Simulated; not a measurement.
**Run report: SiH$_{3}$Cl, geometry relaxation**

SiH$_{3}$Cl, computed with RKS PBE0-D4/def2-TZVP.

Figures and captions count atoms from 1; the log counts them from 0 in places.

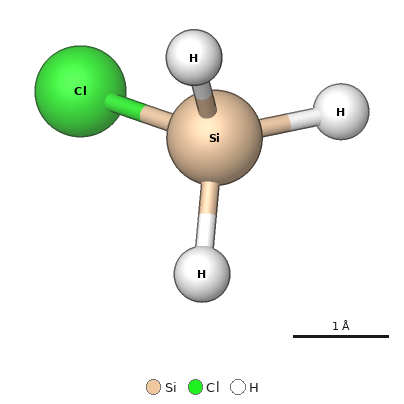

Fig. 1: The starting structure (ball-and-stick view, seen at a tilt).

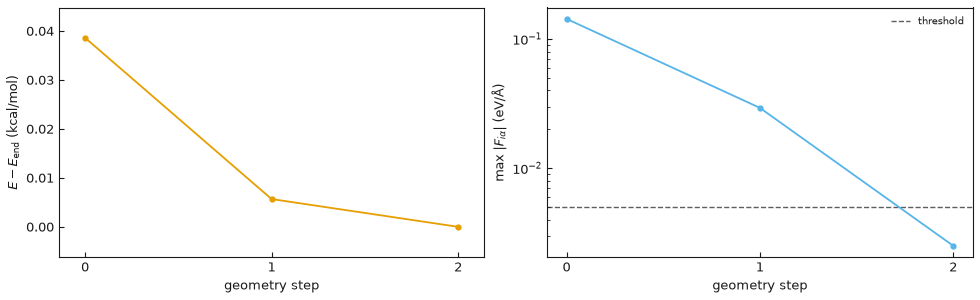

Fig. 2: Progress of the relaxation, step by step (the first geometry is step 0 here and step 1 in the log). Over 2 geometry steps the energy falls by 0.04 kcal/mol. The largest force component goes from 0.14 to 0.0025 eV/Å. The largest move after the best rigid fit is that of H5, 0.012 Å. Largest moves by element: H 0.012 Å, Si 0.011 Å, Cl 0.011 Å. Among the contacts that change: Si1–Cl2 2.060 → 2.053 Å. (Atoms are counted from 1 in the order of the input.)

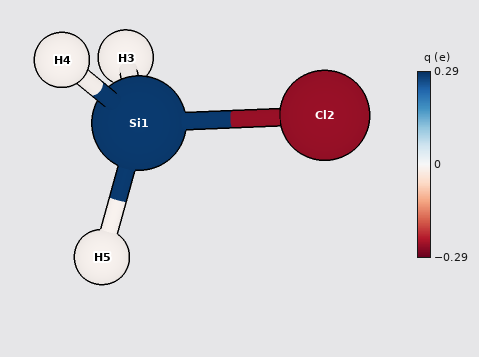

Fig. 3: Mulliken charges, as the colour of each atom (ball-and-stick view, seen at a tilt; atoms are numbered from 1 in the order of the input; Mulliken charges depend strongly on the basis). By element: Si +0.28, Cl −0.25 and H −0.01 e.

The input and output of the run follow.

### The input
```yaml
crystal:
  periodic: [false, false, false]
  atoms:
    - {symbol: Si, position_ang: [-0.047405, 0.153732, -1.552432]}
    - {symbol: Cl, position_ang: [-1.016311, -1.562207, -0.952172]}
    - {symbol: H, position_ang: [1.404584, -0.014867, -1.328141]}
    - {symbol: H, position_ang: [-0.579917, 1.295838, -0.777959]}
    - {symbol: H, position_ang: [-0.328201, 0.336299, -2.996138]}
basis:
  gaussian: {orbitals: def2-TZVP}
hamiltonian: {xc: pbe0, dispersion: d4}
relax: {f_tol: 0.005, max_steps: 200}
```

Run as:
```bash
dft run in.yaml --threads 4 --pin off --events-out ev --progress --plain --max-ram 9574MiB
```

### Output
```
Functional definition: PBE0
  name "PBE0"
  cite "Adamo & Barone, J. Chem. Phys. 110, 6158 (1999) doi:10.1063/1.478522"
  cite "Perdew, Burke & Ernzerhof, Phys. Rev. Lett. 77, 3865 (1996) doi:10.1103/PhysRevLett.77.3865"
  parent pbe
  parameter a = 0.25
  parameter kappa = 0.804
  parameter beta = 0.06672455060314922
  exchange = (1 - a)*pbe_x(kappa = kappa, mu = beta*pi^2/3) + a*exact_x
  correlation = pbe_c(beta = beta)
668 factors; their error is unknown
mean field evaluation 1: about -20442.9745 eV, gradient 1.0e1 eV
mean field evaluation 2: about -20443.1879 eV, gradient 6.3e0 eV
mean field evaluation 4: about -20443.2619 eV, gradient 1.5e-1 eV
mean field evaluation 8: about -20443.3325 eV, gradient 2.0e-2 eV
mean field -20443.33254527 eV, -751.2786140502 hartree, gradient 2.2e-5 eV, S^2 0.000000; 0 other end points of the search recorded, 0 dependent functions left out
the calculation of the forces begins
reference -20443.33257173 eV, -751.2786150227 hartree; 17, 17 occupied and 75, 75 virtual orbitals, 668 factors
relax step   1: F+E_penalty+E_count = -20443.39483929 eV  Δ(F+E_penalty+E_count) = +0.000e0 eV  max|allowed force component| = 1.434e-1 eV/Å  Δτ_max = 0.0000 Å  (22 SCF iters, accepted)
these checks for a lower state are left out or cut short: starts, cluster_reference, orbital_swaps, neighbouring_geometries, increment
668 factors; their error is unknown
mean field evaluation 16: about -20443.2635 eV, gradient 2.3e-3 eV
mean field -20443.33395865 eV, -751.2786659908 hartree, gradient 4.7e-5 eV, S^2 0.000000; 0 other end points of the search recorded, 0 dependent functions left out
the calculation of the forces begins
reference -20443.33398505 eV, -751.2786669612 hartree; 17, 17 occupied and 75, 75 virtual orbitals, 668 factors
relax step   2: F+E_penalty+E_count = -20443.39626790 eV  Δ(F+E_penalty+E_count) = -1.429e-3 eV  max|allowed force component| = 2.933e-2 eV/Å  Δτ_max = 0.0182 Å  (23 SCF iters, accepted)
these checks for a lower state are left out or cut short: starts, cluster_reference, orbital_swaps, neighbouring_geometries, increment
668 factors; their error is unknown
mean field -20443.33419534 eV, -751.2786746890 hartree, gradient 4.6e-5 eV, S^2 0.000000; 0 other end points of the search recorded, 0 dependent functions left out
the calculation of the forces begins
reference -20443.33422175 eV, -751.2786756597 hartree; 17, 17 occupied and 75, 75 virtual orbitals, 668 factors
relax step   3: F+E_penalty+E_count = -20443.39651379 eV  Δ(F+E_penalty+E_count) = -2.459e-4 eV  max|allowed force component| = 2.509e-3 eV/Å  Δτ_max = 0.0065 Å  (25 SCF iters, accepted)
668 factors; their error is unknown
mean field evaluation 32: about -20443.2635 eV, gradient 2.9e-2 eV
mean field -20443.33419534 eV, -751.2786746890 hartree, gradient 4.6e-5 eV, S^2 0.000000; 1 other end points of the search recorded, 0 dependent functions left out
the calculation of the forces begins
reference -20443.33422175 eV, -751.2786756597 hartree; 17, 17 occupied and 75, 75 virtual orbitals, 668 factors
Total energy: -20443.39654021 eV, -751.2809658207 hartree
Atom 0 at    -0.053501     0.148684    -1.560025 Å, force     0.000293     0.000344     0.000231 eV/Å
Atom 1 at    -1.011524    -1.559578    -0.943245 Å, force    -0.001585    -0.002509     0.000406 eV/Å
Atom 2 at     1.399074    -0.015922    -1.324645 Å, force     0.000826     0.000814    -0.000366 eV/Å
Atom 3 at    -0.577446     1.290543    -0.776368 Å, force     0.000298     0.001085    -0.000217 eV/Å
Atom 4 at    -0.323853     0.345068    -3.002559 Å, force     0.000168     0.000267    -0.000054 eV/Å
Dipole moment:     0.122337     0.218168    -0.078820 e Å
```

### Trajectory as extended XYZ (Å, eV, eV/Å), 3 frames, from step=1 to step=3
```
5
Properties=species:S:1:pos:R:3:forces:R:3 step=1 energy=-20443.39484
Si   -0.0474    0.1537   -1.5524   -0.1367  -0.1434  -0.1069
Cl   -1.0163   -1.5622   -0.9522    0.0667   0.0908   0.0138
H     1.4046   -0.0149   -1.3281    0.0233   0.0065   0.0359
H    -0.5799    1.2958   -0.7780    0.0159   0.0123   0.0374
H    -0.3282    0.3363   -2.9961    0.0307   0.0338   0.0198
5
Properties=species:S:1:pos:R:3:forces:R:3 step=2 energy=-20443.39627
Si   -0.0549    0.1482   -1.5631    0.0006  -0.0127   0.0293
Cl   -1.0101   -1.5601   -0.9379    0.0020   0.0164  -0.0273
H     1.3963   -0.0171   -1.3235    0.0151   0.0001  -0.0103
H    -0.5770    1.2878   -0.7760   -0.0091   0.0135  -0.0046
H    -0.3216    0.3499   -3.0063   -0.0087  -0.0172   0.0129
5
Properties=species:S:1:pos:R:3:forces:R:3 step=3 energy=-20443.39651
Si   -0.0535    0.1487   -1.5600    0.0003   0.0003   0.0002
Cl   -1.0115   -1.5596   -0.9432   -0.0016  -0.0025   0.0004
H     1.3991   -0.0159   -1.3246    0.0008   0.0008  -0.0004
H    -0.5774    1.2905   -0.7764    0.0003   0.0011  -0.0002
H    -0.3239    0.3451   -3.0026    0.0002   0.0003  -0.0001
```

### Results in brief

| quantity | value |
| --- | --- |
| outcome | converged |
| total energy | −20443.3965 eV |
| mean-field energy | −20443.3342 eV |
| dispersion energy | −0.0623 eV |
| SCF solution under orbital rotations | stable |
| largest force (length of the vector) at the end | 0.003 eV/Å |
| dipole moment | 1.26 D |
| hardware | 4 threads of Arm Neoverse V1, 23 GiB of memory available, shared host |
| wall time | 2.2 s (CPU time 7.6 s) |
| peak memory | 0.48 GiB |
